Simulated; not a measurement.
# TiO: convergence and cost

The task, for TiO: see how the k-point mesh shifted by half a step moves the results.

Program: an electronic-structure code. Level of theory: DFT PBEsol, scalar-relativistic, plane waves, PAW. These are calculated values, not measurements.

4 further runs of the same task are left out: 3 for a known fault of the program, 1 set aside as unsound or not needed. Runs told in other sessions of the task aren't counted.

## (1) Starting point

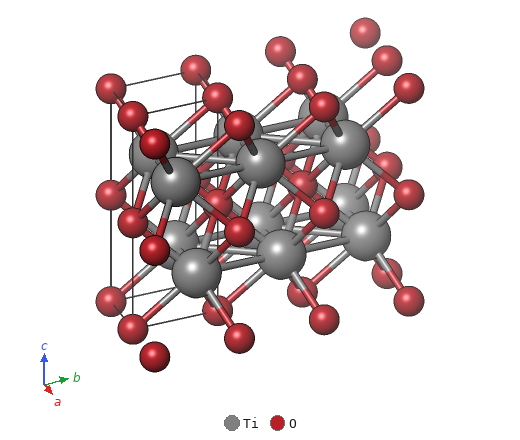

The starting structure, seen slightly off an axis (titanium grey, oxygen red). 2×3×1 cells are drawn. Atoms on the faces are drawn again on the opposite ones.

As a file:

```
CELL_PARAMETERS angstrom
2.85161 0.00000 0.00000
-1.42580 2.46956 0.00000
0.00000 0.00000 5.56750
ATOMIC_POSITIONS crystal
Ti 0.33333 0.66667 0.25000
Ti 0.66667 0.33333 0.75000
O 0.00000 0.00000 0.00000
O 0.00000 0.00000 0.50000
```

The structure comes from the Materials Project (structure only); it is used as listed.

## (2) The base input

input.yaml reads:

```yaml
crystal:
  lattice:
    - [2.8516080131, 0.0, 0.0]
    - [-1.4258040066, 2.469564981, 0.0]
    - [0.0, 0.0, 5.567503]
  atoms:
    - { symbol: Ti, position: [0.33333333, 0.66666667, 0.25] }
    - { symbol: Ti, position: [0.66666667, 0.33333333, 0.75] }
    - { symbol: O, position: [0.0, 0.0, 0.0] }
    - { symbol: O, position: [0.0, 0.0, 0.5] }
basis:
  ecutwfc: 420
kpoints:
  mp_grid: { grid: [18, 18, 8] }
hamiltonian:
  xc: pbesol
scf:
  occupations: { method: gaussian, width: 0.1 }
output:
  forces: true
  stress: true
  eigenvalues: true
  populations: true
```

Its results, from an earlier run: -1518.6609 eV/atom at zero smearing, pressure -10.00 GPa, largest force 0.000 eV/Å, no gap on the mesh, in 7 SCF cycles and 8.9 s.

## (3) K-point mesh shifted by half a step set to 6×6×4

input.yaml reads:

```yaml
crystal:
  lattice:
    - [2.8516080131, 0.0, 0.0]
    - [-1.4258040066, 2.469564981, 0.0]
    - [0.0, 0.0, 5.567503]
  atoms:
    - { symbol: Ti, position: [0.3333333333, 0.6666666667, 0.25] }
    - { symbol: Ti, position: [0.6666666667, 0.3333333333, 0.75] }
    - { symbol: O, position: [0.0, 0.0, 0.0] }
    - { symbol: O, position: [0.0, 0.0, 0.5] }
basis:
  ecutwfc: 420
kpoints:
  mp_grid: { grid: [6, 6, 4], shift: [0.5, 0.5, 0.5] }
hamiltonian:
  xc: pbesol
scf:
  occupations: { method: gaussian, width: 0.1 }
output:
  forces: true
  stress: true
  eigenvalues: true
```

Command:

```bash
$ dft run input.yaml --threads 1 --pin off --max-ram 2560MiB --backend cpu --events-out ev --progress --plain --runs-dir out
```

The log of the run, cut to the lines that bear on the results:

```text
Warning: crystal.symmetry: narrowed to the stabiliser of the k-point mesh — unitary ops 24 → 8; excluded 16 operations that carry a point of the 6×6×4 mesh (shift [0.5, 0.5, 0.5]) off the mesh (the run samples exactly the mesh kpoints.mp_grid names, as under crystal.symmetry.detect: [...]
Warning: RAYON_NUM_THREADS=1 ignored (pool sized by the plan → 1); use --threads N
[...]
Pseudopotentials: kind: paw
Pseudopotential: Ti, paw, valence charge 12, recommended cutoff 420 eV (normal), Ti.paw
Pseudopotential: O, paw, valence charge 6, recommended cutoff 420 eV (normal), O.paw
Functional definition: PBEsol
[...]
Crystal: 4 atoms, lattice volume = 39.208 Å³
Basis set: ecut = 420 eV, 799 PW (Γ), exchange–correlation on 40×40×80 points (8 copies of the dense FFT grid, shifted against one another)
Bands: 22, of which v1, the nominal top of the filled ones, is band 18 counted from 1 (17 counted from 0)
Symmetry: 8 space group operations
k-points: 24 of 144
[...]
SCF iter   1: F=—  HF=-6074.675187 eV  |F-HF|=—  |Δ(HF+E_count)|=         —  Δρ=2.09e-2  dr2=1.17e-1  ethr=1.77e-3  ⟨swp⟩=4.5  Hψ=2194  notcnv=0
[...]
SCF iter   7: F=-6074.644191 eV  HF=-6074.644191 eV  |F-HF|=3.82e-11  |Δ(HF+E_count)|=   1.01e-8  Δρ=1.27e-6  dr2=2.10e-10  ethr=8.58e-11  ⟨swp⟩=2.0  Hψ=1847  notcnv=0
[...]
SCF converged after 7 iterations
Free energy (F): -6074.644191 eV
[...]
E sigma→0 (E₀):  -6074.642061 eV
Entropy (-TS):   -0.004260 eV (-1.065 meV/atom)
Fermi energy:    16.780373 eV
[...]
--- Forces (eV/Å), atoms counted from 1 ---
  atom   1  Ti     0.00698550    -0.00403308     0.00000000
  atom   2  Ti    -0.00698550     0.00403308     0.00000000
  atom   3  O      0.00000000     0.00000000    -0.00000000
  atom   4  O      0.00000000    -0.00000000     0.00000000
[...]
--- Stress (GPa, compression-positive) ---
       -9.060173      -0.042302       0.000000
       -0.042302      -9.109020       0.000000
        0.000000       0.000000     -11.785667
  P = ⅓ Tr σ = -9.9850 GPa (-99.850 kbar)
--- Band table (eV; the first three rows and the last of 24) ---
  k-point 0: bands = ["-40.7641", "-40.7268", "-17.5741", "-17.1740", "-16.8965", "-16.8881", "-16.7875", "-16.7727", "-4.7595", "-3.7938", "7.8070", "10.1536", "10.8651", "10.8732", "11.0277", "11.2764", "15.3407", "15.5718", "17.0968", "17.7138", "17.9064", "18.0050"]
[...]
```

Wall time 1.5 s (1 thread of Arm Neoverse V2, shared host); peak memory 0.29 GiB.

Read-out: -1518.6605 eV/atom at zero smearing, pressure -9.98 GPa, largest force 0.008 eV/Å and a gap of 0.08 eV on the mesh. The log warns that the mesh lowers the symmetry.

## (4) K-point mesh shifted by half a step set to 12×12×4

input.yaml: that of step 3 with these lines changed.

```diff
@@ -13,3 +13,3 @@
 kpoints:
-  mp_grid: { grid: [6, 6, 4], shift: [0.5, 0.5, 0.5] }
+  mp_grid: { grid: [12, 12, 4], shift: [0.5, 0.5, 0.5] }
 hamiltonian:
```

Command:

```bash
$ dft run input.yaml --threads 1 --pin off --max-ram 2560MiB --backend cpu --events-out ev --progress --plain --runs-dir out
```

The log of the run, cut to the lines that bear on the results:

```text
Warning: crystal.symmetry: narrowed to the stabiliser of the k-point mesh — unitary ops 24 → 8; excluded 16 operations that carry a point of the 12×12×4 mesh (shift [0.5, 0.5, 0.5]) off the mesh (the run samples exactly the mesh kpoints.mp_grid names, as under crystal.symmetry.detect: [...]
Warning: RAYON_NUM_THREADS=1 ignored (pool sized by the plan → 1); use --threads N
[...]
Pseudopotentials: kind: paw
Pseudopotential: Ti, paw, valence charge 12, recommended cutoff 420 eV (normal), Ti.paw
Pseudopotential: O, paw, valence charge 6, recommended cutoff 420 eV (normal), O.paw
Functional definition: PBEsol
[...]
Crystal: 4 atoms, lattice volume = 39.208 Å³
Basis set: ecut = 420 eV, 799 PW (Γ), exchange–correlation on 40×40×80 points (8 copies of the dense FFT grid, shifted against one another)
Bands: 22, of which v1, the nominal top of the filled ones, is band 18 counted from 1 (17 counted from 0)
Symmetry: 8 space group operations
k-points: 84 of 576
[...]
SCF iter   1: F=—  HF=-6074.676063 eV  |F-HF|=—  |Δ(HF+E_count)|=         —  Δρ=2.09e-2  dr2=1.17e-1  ethr=1.77e-3  ⟨swp⟩=4.4  Hψ=7678  notcnv=0
[...]
SCF iter   7: F=-6074.645140 eV  HF=-6074.645140 eV  |F-HF|=7.91e-11  |Δ(HF+E_count)|=   7.97e-9  Δρ=1.41e-6  dr2=2.80e-10  ethr=4.92e-11  ⟨swp⟩=1.9  Hψ=5517  notcnv=0
[...]
SCF converged after 7 iterations
Free energy (F): -6074.645140 eV
[...]
E sigma→0 (E₀):  -6074.643350 eV
Entropy (-TS):   -0.003581 eV (-0.895 meV/atom)
Fermi energy:    16.782425 eV
[...]
--- Forces (eV/Å), atoms counted from 1 ---
  atom   1  Ti    -0.00028200     0.00016282     0.00000000
  atom   2  Ti     0.00028200    -0.00016282     0.00000000
  atom   3  O      0.00000000    -0.00000000    -0.00000000
  atom   4  O     -0.00000000     0.00000000     0.00000000
[...]
--- Stress (GPa, compression-positive) ---
       -9.133393       0.020850       0.000000
        0.020850      -9.109317       0.000000
        0.000000       0.000000     -11.720673
  P = ⅓ Tr σ = -9.9878 GPa (-99.878 kbar)
--- Band table (eV; the first three rows and the last of 84) ---
  k-point 0: bands = ["-40.7820", "-40.7418", "-17.6174", "-17.1814", "-16.7922", "-16.7860", "-16.7625", "-16.7499", "-4.9285", "-3.7867", "7.5746", "10.7303", "10.9925", "11.1495", "11.2642", "11.3474", "15.0480", "16.1333", "16.7682", "17.2924", "17.7207", "17.7364"]
[...]
```

It took 3.9 s on 1 thread of Arm Neoverse V2, shared host; peak memory 0.34 GiB.

This run gives -1518.6608 eV/atom at zero smearing, pressure -9.99 GPa and no gap on the mesh. The log warns that the mesh lowers the symmetry.

## (5) K-point mesh shifted by half a step set to 12×12×6

input.yaml: that of step 4 with these lines changed.

```diff
@@ -13,3 +13,3 @@
 kpoints:
-  mp_grid: { grid: [12, 12, 4], shift: [0.5, 0.5, 0.5] }
+  mp_grid: { grid: [12, 12, 6], shift: [0.5, 0.5, 0.5] }
 hamiltonian:
```

Command:

```bash
$ dft run input.yaml --threads 1 --pin off --max-ram 2560MiB --backend cpu --events-out ev --progress --plain --runs-dir out
```

The log of the run, cut to the lines that bear on the results:

```text
Warning: crystal.symmetry: narrowed to the stabiliser of the k-point mesh — unitary ops 24 → 8; excluded 16 operations that carry a point of the 12×12×6 mesh (shift [0.5, 0.5, 0.5]) off the mesh (the run samples exactly the mesh kpoints.mp_grid names, as under crystal.symmetry.detect: [...]
Warning: RAYON_NUM_THREADS=1 ignored (pool sized by the plan → 1); use --threads N
[...]
Pseudopotentials: kind: paw
Pseudopotential: Ti, paw, valence charge 12, recommended cutoff 420 eV (normal), Ti.paw
Pseudopotential: O, paw, valence charge 6, recommended cutoff 420 eV (normal), O.paw
Functional definition: PBEsol
[...]
Crystal: 4 atoms, lattice volume = 39.208 Å³
Basis set: ecut = 420 eV, 799 PW (Γ), exchange–correlation on 40×40×80 points (8 copies of the dense FFT grid, shifted against one another)
Bands: 22, of which v1, the nominal top of the filled ones, is band 18 counted from 1 (17 counted from 0)
Symmetry: 8 space group operations
k-points: 126 of 864
[...]
SCF iter   1: F=—  HF=-6074.676399 eV  |F-HF|=—  |Δ(HF+E_count)|=         —  Δρ=2.09e-2  dr2=1.17e-1  ethr=1.77e-3  ⟨swp⟩=4.4  Hψ=11472  notcnv=0
[...]
SCF iter   7: F=-6074.645490 eV  HF=-6074.645490 eV  |F-HF|=7.91e-11  |Δ(HF+E_count)|=   7.72e-9  Δρ=1.42e-6  dr2=2.81e-10  ethr=4.83e-11  ⟨swp⟩=1.8  Hψ=8278  notcnv=0
[...]
SCF converged after 7 iterations
Free energy (F): -6074.645490 eV
[...]
E sigma→0 (E₀):  -6074.643763 eV
Entropy (-TS):   -0.003455 eV (-0.864 meV/atom)
Fermi energy:    16.811238 eV
[...]
--- Forces (eV/Å), atoms counted from 1 ---
  atom   1  Ti    -0.00048860     0.00028209     0.00000000
  atom   2  Ti     0.00048860    -0.00028209     0.00000000
  atom   3  O      0.00000000     0.00000000    -0.00000000
  atom   4  O      0.00000000     0.00000000     0.00000000
[...]
--- Stress (GPa, compression-positive) ---
       -9.095597      -0.016130       0.000000
       -0.016130      -9.114222       0.000000
        0.000000       0.000000     -11.778050
  P = ⅓ Tr σ = -9.9960 GPa (-99.960 kbar)
--- Band table (eV; the first three rows and the last of 126) ---
  k-point 0: bands = ["-40.7827", "-40.7407", "-17.6271", "-17.1711", "-16.7922", "-16.7858", "-16.7622", "-16.7491", "-4.9529", "-3.7586", "7.5122", "10.7248", "10.9872", "11.2556", "11.2786", "11.3837", "14.9520", "16.1111", "16.7360", "17.3025", "17.7012", "17.7448"]
[...]
```

Wall time 5.8 s (1 thread of Arm Neoverse V2, shared host); peak memory 0.36 GiB.

Read-out: -1518.6609 eV/atom at zero smearing, pressure -10.00 GPa and no gap on the mesh. The log warns that the mesh lowers the symmetry.

## (6) Summary: the k-point mesh shifted by half a step

Energies are per atom, extrapolated to zero smearing, and count from the base run (18×18×8 mesh through Γ, Gaussian smearing of 0.1 eV). Pressure is positive in compression.

```csv
shifted mesh,ΔE (meV/atom),pressure (GPa),largest change of a force component (eV/Å),gap on the mesh (eV),irreducible points,SCF cycles,CPU time
6×6×4,0.41,-9.98,0.007,0.084,24,7,1.5 s
12×12×4,0.09,-9.99,0.000,none,84,7,3.9 s
12×12×6,-0.02,-10.00,0.000,none,126,7,5.8 s
```

Times: CPU seconds on a shared machine, a rough guide.

## (7) Outcome

| quantity | value |
| --- | --- |
| largest energy shift, k-point mesh shifted by half a step | 0.41 meV/atom at 6×6×4 |

The densest shifted mesh lands 0.02 meV/atom from the base run. The shift lowers the symmetry that the mesh keeps. The listed cell is far from this method's equilibrium (-10.0 GPa, forces up to 0.00 eV/Å), so its values are not those of the relaxed crystal. The final runs have no spin polarisation, so a magnetic state may lie lower.
